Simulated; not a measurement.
**Preparing La2O3 (P-3m1) as a host crystal**

Aim: the runs on the perfect crystal La2O3 (P-3m1) that a defect calculation needs first.

Main program and level: unnamed code; plane-wave PAW DFT, PBEsol; single point of the host's primitive cell on a dense mesh; PAW set soft_1, in the first sound run; inputs show where later runs differ.

**1. The structure**

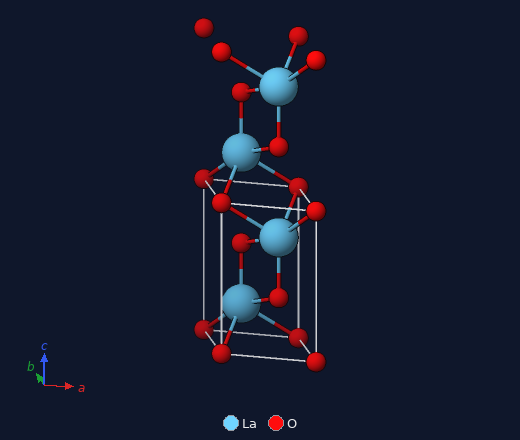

The starting structure, seen slightly off an axis (lanthanum blue, oxygen red). 1×1×2 cells are drawn. Bonds to atoms that aren't drawn are left out. Some periodic images of atoms are drawn too.

**2. Primitive cell on a dense mesh**

A dense mesh gives the host's converged energy, against which the supercell's sampling is tested.

File dense/input.yaml:

```yaml
crystal:
  lattice:
    - [3.7890185371, -2.78e-08, 0.0]
    - [-1.8945092444, 3.2813863224, 0.0]
    - [0.0, 0.0, 5.8597915552]
  atoms:
    - { symbol: La, position: [0.6666666667, 0.3333333333, 0.7546200505] }
    - { symbol: La, position: [0.3333333333, 0.6666666667, 0.2453799495] }
    - { symbol: O, position: [0.6666666667, 0.3333333333, 0.3539966585] }
    - { symbol: O, position: [0.3333333333, 0.6666666667, 0.6460033415] }
    - { symbol: O, position: [0.0, 0.0, 0.0] }
basis:
  ecutwfc: 420
  xc_grid: 2
hamiltonian:
  xc: pbesol
  pseudopotentials: { kind: paw, paw: { folder: soft_1 }, xc_functional: pbe }
kpoints:
  mp_grid: { grid: [8, 8, 5] }
scf:
  occupations: { method: fermi_dirac, width: 0.01 }
  max_iter: 80
```

On the command line:

```bash
$ dft run input.yaml --threads 4 --pin off --max-ram 15073MiB --backend cpu --events-out ev --progress --plain --runs-dir out
```

Numbers of over 12 decimals in the logs are rounded to 6 here.

Output:

```text
Engine: dft, aarch64-unknown-linux-gnu
Pseudopotentials: kind: paw
Pseudopotential: La, paw, valence charge 11, recommended cutoff 420 eV (normal), soft_1/La.paw
Pseudopotential: O, paw, valence charge 6, recommended cutoff 420 eV (normal), soft_1/O.paw
Functional definition: PBEsol
  exchange = pbesol_x
  correlation = pbesol_c
Crystal: 5 atoms, lattice volume = 72.856 Å³
Basis set: ecut = 420 eV, 1435 PW (Γ), exchange–correlation on 54×54×80 points (8 copies of the dense FFT grid, shifted against one another)
Bands: 25, of which v1, the nominal top of the filled ones, is band 20 counted from 1 (19 counted from 0)
Symmetry: 12 space group operations
Space group: P-3m1 (ITA 164), of the structure as read, at distance tolerance 4.2e-5 Å
k-points: 40 of 320
Non-local potential: La, projectors of the file, l = 0: 3, l = 1: 2, l = 2: 2, l = 3: 3
Non-local potential: O, projectors of the file, l = 0: 2, l = 1: 2, l = 2: 1
PAW form: soft (Blöchl's): semilocal exchange-correlation on the pseudo side does not see the compensation charge
PAW frozen core: La, regenerated for the run's functional, and the local potential with it (the file was generated under x = pbe(κ = 0.804, μ = 0.219515), c = pbe(β = 0.066725))
PAW frozen core: O, regenerated for the run's functional, and the local potential with it (the file was generated under x = pbe(κ = 0.804, μ = 0.219515), c = pbe(β = 0.066725))
PAW one-centre angular grid: La, 590 points (default); XC on 64 Gauss nodes
PAW one-centre angular grid: O, 110 points (default); XC on 64 Gauss nodes
Initial density: superposition of atomic densities (chi_scale 0.1, normalization cell, long waves kept (reshape's long-wave potential 0.02 eV rms))
Initial wavefunctions: pseudopotential atomic-orbital guess
Functional: x = pbesol(κ = 0.804, μ = 0.123457), c = pbesol(β = 0.046)
SCF iter   1: F=—  HF=-14015.330611 eV  |F-HF|=—  |Δ(HF+E_count)|=         —  Δρ=6.65e-2  dr2=2.99e0  ethr=3.10e-3  ⟨swp⟩=5.1  Hψ=4392  notcnv=0
preconditioner: auto → Resta (q_TF=auto, 2.469 Å⁻¹)  ε∞=5.7  [insulator: Δε(μ)=3.108 eV  Ē_g=12.095 eV  σ=0.010 eV  W_gap=1.00  n_scr=22 (ndim 8)  ℏωp=26.1 eV  f_vac=0.000  D(μ)=0.00/eV (n_scr^D=0)  ε∞_Penn≈5.7]
SCF iter   2: F=—  HF=-14014.890854 eV  |F-HF|=—  |Δ(HF+E_count)|=   4.40e-1  Δρ=3.02e-2  dr2=8.27e-1  ethr=3.10e-3  ⟨swp⟩=5.0  Hψ=2569  notcnv=0  defer=41
SCF iter   3: F=—  HF=-14014.819413 eV  |F-HF|=—  |Δ(HF+E_count)|=   7.14e-2  Δρ=1.61e-2  dr2=2.44e-1  ethr=2.07e-3  ⟨swp⟩=2.5  Hψ=1569  notcnv=0  defer=40
SCF iter   4: F=—  HF=-14014.809163 eV  |F-HF|=—  |Δ(HF+E_count)|=   1.02e-2  Δρ=6.53e-3  dr2=4.28e-2  ethr=6.10e-4  ⟨swp⟩=3.7  Hψ=1519  notcnv=0  defer=41
SCF iter   5: F=—  HF=-14014.808307 eV  |F-HF|=—  |Δ(HF+E_count)|=   8.56e-4  Δρ=3.37e-3  dr2=8.86e-3  ethr=1.07e-4  ⟨swp⟩=5.3  Hψ=2246  notcnv=0  defer=41
SCF iter   6: F=—  HF=-14014.807841 eV  |F-HF|=—  |Δ(HF+E_count)|=   4.66e-4  Δρ=8.46e-4  dr2=6.15e-4  ethr=2.21e-5  ⟨swp⟩=3.6  Hψ=1642  notcnv=0  defer=1
automatic band count: iteration 6 solves 24 bands in place of 25: the levels show a gap, and the empty bands left out lie too high to hold charge; the band table lists the bands solved (type scf.n_extra_bands for more)
SCF iter   7: F=—  HF=-14014.808411 eV  |F-HF|=—  |Δ(HF+E_count)|=   5.70e-4  Δρ=1.87e-4  dr2=2.73e-5  ethr=1.54e-6  ⟨swp⟩=3.8  Hψ=1960  notcnv=0  defer=1
SCF iter   8: F=—  HF=-14014.808437 eV  |F-HF|=—  |Δ(HF+E_count)|=   2.67e-5  Δρ=4.99e-5  dr2=1.93e-6  ethr=6.82e-8  ⟨swp⟩=2.0  Hψ=1732  notcnv=0
SCF iter   9: F=-14014.808438 eV  HF=-14014.808438 eV  |F-HF|=1.14e-8  |Δ(HF+E_count)|=   1.05e-6  Δρ=7.68e-6  dr2=5.45e-8  ethr=2.50e-10  ⟨swp⟩=1.8  Hψ=3079  notcnv=0
SCF 1 converged in 9 iterations: F = -14014.808438 eV  dr2 = 5.45e-8
  greatest PAW one-centre occupation: 0.971 electrons in one spin orbital (limit 2), on the La atom at site 1 (counted from 0), in its partial waves of l = 0
SCF converged after 9 iterations
Free energy (F): -14014.808438 eV
Harris-Foulkes:  -14014.808438 eV  (|F-HF|=1.14e-8)
Internal energy: -14014.808438 eV  (E = F + TS)
E sigma→0 (E₀):  -14014.808438 eV
Fermi energy:    13.098484 eV
--- Per-component energies (eV) ---
  E_band       = 52.453691
  E_kinetic    = 893.770387
  E_local      = -1357.366064  (includes V_loc(G=0)·N_el)
  E_nonlocal   = 335.495786
  E_hartree    = 515.732337
  E_xc         = -503.546347
  E_vxc        = -571.689138  (∫ρ·V_xc dr)
  E_paw        = -11129.355241  (= ΣΔE_a)
  E_vpaw       = -279.223041  (= ΣTr[D̂ρ^β])
  E_aug_tail   = 0.002282  (compensation charges beyond the density's cutoff)
  E_ewald      = -2769.985514
  E_core_change = 0.443936  (= ΣΔE_core)
  E_smearing   = -0.000000  (= −TS)
  E_closure    = 0.000000  (closes the sum)
  Σ components = -14014.808438   (vs F -14014.808438, Δ=0.00e0)
```

Elapsed: 1.2 s, on 4 threads of Arm Neoverse V2, shared host; peak memory 0.4 GiB; 4.2 s of CPU time.

**3. Self-consistent run**

This step: plane-wave PAW DFT, PBEsol; single point of the defect-free supercell, a test of its k-points; PAW set soft_1.

System of this step: La2O3 (P-3m1). The cell holds 90 atoms: 36 La and 54 O. Its edges and angles: a = 11.367 Å, b = 11.367 Å, c = 11.720 Å, α = 90.0°, β = 90.0°, γ = 120.0°.

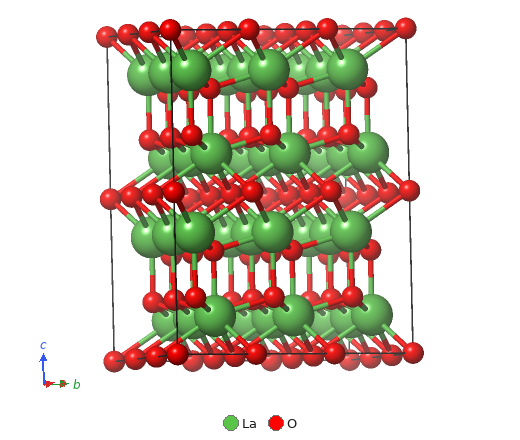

The cell of this step (lanthanum green, oxygen red). Bonds to atoms that aren't drawn are left out. Some periodic images of atoms are drawn too.

File pristine.sampling/input.yaml:

```yaml
crystal:
  lattice:
    - [11.3670556112, -8.35e-08, 0.0]
    - [-5.6835277333, 9.8441589673, 0.0]
    - [0.0, 0.0, 11.7195831104]
  atoms:
    - { symbol: La, position: [0.2222222222, 0.1111111111, 0.3773100252] }
    - { symbol: La, position: [0.1111111111, 0.2222222222, 0.1226899748] }
    - { symbol: O, position: [0.2222222222, 0.1111111111, 0.1769983292] }
    - { symbol: O, position: [0.1111111111, 0.2222222222, 0.3230016708] }
    - { symbol: O, position: [0.0, 0.0, 0.0] }
    - { symbol: La, position: [0.2222222222, 0.1111111111, 0.8773100252] }
    - { symbol: La, position: [0.1111111111, 0.2222222222, 0.6226899748] }
    - { symbol: O, position: [0.2222222222, 0.1111111111, 0.6769983292] }
    - { symbol: O, position: [0.1111111111, 0.2222222222, 0.8230016708] }
    - { symbol: O, position: [0.0, 0.0, 0.5] }
    - { symbol: La, position: [0.2222222222, 0.4444444444, 0.3773100252] }
    - { symbol: La, position: [0.1111111111, 0.5555555556, 0.1226899748] }
    - { symbol: O, position: [0.2222222222, 0.4444444444, 0.1769983292] }
    - { symbol: O, position: [0.1111111111, 0.5555555556, 0.3230016708] }
    - { symbol: O, position: [0.0, 0.3333333333, 0.0] }
    - { symbol: La, position: [0.2222222222, 0.4444444444, 0.8773100252] }
    - { symbol: La, position: [0.1111111111, 0.5555555556, 0.6226899748] }
    - { symbol: O, position: [0.2222222222, 0.4444444444, 0.6769983292] }
    - { symbol: O, position: [0.1111111111, 0.5555555556, 0.8230016708] }
    - { symbol: O, position: [0.0, 0.3333333333, 0.5] }
    - { symbol: La, position: [0.2222222222, 0.7777777778, 0.3773100252] }
    - { symbol: La, position: [0.1111111111, 0.8888888889, 0.1226899748] }
    - { symbol: O, position: [0.2222222222, 0.7777777778, 0.1769983292] }
    - { symbol: O, position: [0.1111111111, 0.8888888889, 0.3230016708] }
    - { symbol: O, position: [0.0, 0.6666666667, 0.0] }
    - { symbol: La, position: [0.2222222222, 0.7777777778, 0.8773100252] }
    - { symbol: La, position: [0.1111111111, 0.8888888889, 0.6226899748] }
    - { symbol: O, position: [0.2222222222, 0.7777777778, 0.6769983292] }
    - { symbol: O, position: [0.1111111111, 0.8888888889, 0.8230016708] }
    - { symbol: O, position: [0.0, 0.6666666667, 0.5] }
    - { symbol: La, position: [0.5555555556, 0.1111111111, 0.3773100252] }
    - { symbol: La, position: [0.4444444444, 0.2222222222, 0.1226899748] }
    - { symbol: O, position: [0.5555555556, 0.1111111111, 0.1769983292] }
    - { symbol: O, position: [0.4444444444, 0.2222222222, 0.3230016708] }
    - { symbol: O, position: [0.3333333333, 0.0, 0.0] }
    - { symbol: La, position: [0.5555555556, 0.1111111111, 0.8773100252] }
    - { symbol: La, position: [0.4444444444, 0.2222222222, 0.6226899748] }
    - { symbol: O, position: [0.5555555556, 0.1111111111, 0.6769983292] }
    - { symbol: O, position: [0.4444444444, 0.2222222222, 0.8230016708] }
    - { symbol: O, position: [0.3333333333, 0.0, 0.5] }
    - { symbol: La, position: [0.5555555556, 0.4444444444, 0.3773100252] }
    - { symbol: La, position: [0.4444444444, 0.5555555556, 0.1226899748] }
    - { symbol: O, position: [0.5555555556, 0.4444444444, 0.1769983292] }
    - { symbol: O, position: [0.4444444444, 0.5555555556, 0.3230016708] }
    - { symbol: O, position: [0.3333333333, 0.3333333333, 0.0] }
    - { symbol: La, position: [0.5555555556, 0.4444444444, 0.8773100252] }
    - { symbol: La, position: [0.4444444444, 0.5555555556, 0.6226899748] }
    - { symbol: O, position: [0.5555555556, 0.4444444444, 0.6769983292] }
    - { symbol: O, position: [0.4444444444, 0.5555555556, 0.8230016708] }
    - { symbol: O, position: [0.3333333333, 0.3333333333, 0.5] }
    - { symbol: La, position: [0.5555555556, 0.7777777778, 0.3773100252] }
    - { symbol: La, position: [0.4444444444, 0.8888888889, 0.1226899748] }
    - { symbol: O, position: [0.5555555556, 0.7777777778, 0.1769983292] }
    - { symbol: O, position: [0.4444444444, 0.8888888889, 0.3230016708] }
    - { symbol: O, position: [0.3333333333, 0.6666666667, 0.0] }
    - { symbol: La, position: [0.5555555556, 0.7777777778, 0.8773100252] }
    - { symbol: La, position: [0.4444444444, 0.8888888889, 0.6226899748] }
    - { symbol: O, position: [0.5555555556, 0.7777777778, 0.6769983292] }
    - { symbol: O, position: [0.4444444444, 0.8888888889, 0.8230016708] }
    - { symbol: O, position: [0.3333333333, 0.6666666667, 0.5] }
    - { symbol: La, position: [0.8888888889, 0.1111111111, 0.3773100252] }
    - { symbol: La, position: [0.7777777778, 0.2222222222, 0.1226899748] }
    - { symbol: O, position: [0.8888888889, 0.1111111111, 0.1769983292] }
    - { symbol: O, position: [0.7777777778, 0.2222222222, 0.3230016708] }
    - { symbol: O, position: [0.6666666667, 0.0, 0.0] }
    - { symbol: La, position: [0.8888888889, 0.1111111111, 0.8773100252] }
    - { symbol: La, position: [0.7777777778, 0.2222222222, 0.6226899748] }
    - { symbol: O, position: [0.8888888889, 0.1111111111, 0.6769983292] }
    - { symbol: O, position: [0.7777777778, 0.2222222222, 0.8230016708] }
    - { symbol: O, position: [0.6666666667, 0.0, 0.5] }
    - { symbol: La, position: [0.8888888889, 0.4444444444, 0.3773100252] }
    - { symbol: La, position: [0.7777777778, 0.5555555556, 0.1226899748] }
    - { symbol: O, position: [0.8888888889, 0.4444444444, 0.1769983292] }
    - { symbol: O, position: [0.7777777778, 0.5555555556, 0.3230016708] }
    - { symbol: O, position: [0.6666666667, 0.3333333333, 0.0] }
    - { symbol: La, position: [0.8888888889, 0.4444444444, 0.8773100252] }
    - { symbol: La, position: [0.7777777778, 0.5555555556, 0.6226899748] }
    - { symbol: O, position: [0.8888888889, 0.4444444444, 0.6769983292] }
    - { symbol: O, position: [0.7777777778, 0.5555555556, 0.8230016708] }
    - { symbol: O, position: [0.6666666667, 0.3333333333, 0.5] }
    - { symbol: La, position: [0.8888888889, 0.7777777778, 0.3773100252] }
    - { symbol: La, position: [0.7777777778, 0.8888888889, 0.1226899748] }
    - { symbol: O, position: [0.8888888889, 0.7777777778, 0.1769983292] }
    - { symbol: O, position: [0.7777777778, 0.8888888889, 0.3230016708] }
    - { symbol: O, position: [0.6666666667, 0.6666666667, 0.0] }
    - { symbol: La, position: [0.8888888889, 0.7777777778, 0.8773100252] }
    - { symbol: La, position: [0.7777777778, 0.8888888889, 0.6226899748] }
    - { symbol: O, position: [0.8888888889, 0.7777777778, 0.6769983292] }
    - { symbol: O, position: [0.7777777778, 0.8888888889, 0.8230016708] }
    - { symbol: O, position: [0.6666666667, 0.6666666667, 0.5] }
basis:
  ecutwfc: 420
  xc_grid: 2
hamiltonian:
  xc: pbesol
  pseudopotentials: { kind: paw, paw: { folder: soft_1 }, xc_functional: pbe }
kpoints:
  mp_grid: { grid: [1, 1, 1], shift: [0.25, 0.25, 0.25] }
scf:
  occupations: { method: fermi_dirac, width: 0.01 }
  max_iter: 80
```

Output:

```text
[...]
Crystal: 90 atoms, lattice volume = 1311.411 Å³
Basis set: ecut = 420 eV, 25545 PW (Γ), exchange–correlation on 160×160×160 points (8 copies of the dense FFT grid, shifted against one another)
Bands: 450, of which v1, the nominal top of the filled ones, is band 360 counted from 1 (359 counted from 0)
Symmetry: 36 space group operations
k-points: 1
[...]
SCF iter   1: F=—  HF=-252275.891084 eV  |F-HF|=—  |Δ(HF+E_count)|=         —  Δρ=6.65e-2  dr2=5.38e1  ethr=3.10e-3  ⟨swp⟩=5.0  Hψ=1922  notcnv=0
[...]
SCF iter  10: F=-252266.494441 eV  HF=-252266.494441 eV  |F-HF|=1.46e-8  |Δ(HF+E_count)|=   3.44e-7  Δρ=1.93e-6  dr2=5.33e-8  ethr=1.39e-10  ⟨swp⟩=3.0  Hψ=783  notcnv=0
SCF 1 converged in 10 iterations: F = -252266.494441 eV  dr2 = 5.33e-8
[...]
SCF converged after 10 iterations
Free energy (F): -252266.494441 eV
[...]
Internal energy: -252266.494441 eV  (E = F + TS)
E sigma→0 (E₀):  -252266.494441 eV
Fermi energy:    13.151230 eV
[...]
```

Run time: 15 s. Hardware: 4 threads; peak memory 3.5 GiB; 55 s of CPU time.

This step gave:

| Quantity | Value |
| --- | --- |
| energy over dense mesh | 6.38e-4 eV/atom |

[end of part 1 of 3]

[Logs are printed without paths, hosts, clocks, repeated set-up lines and the standing remarks that a program may print on its own settings, such as how far it seeks lower states.]

[Hosts, paths, dates, database ids (printed as entryN), source tags and the programs' standing remarks are cut or masked in the printed files.]

[Runs of the host that timed out are not shown.]

[For some hosts the program warned that the k-mesh of the response run may be too coarse for force constants and the static dielectric constant; such warnings are not always shown.]
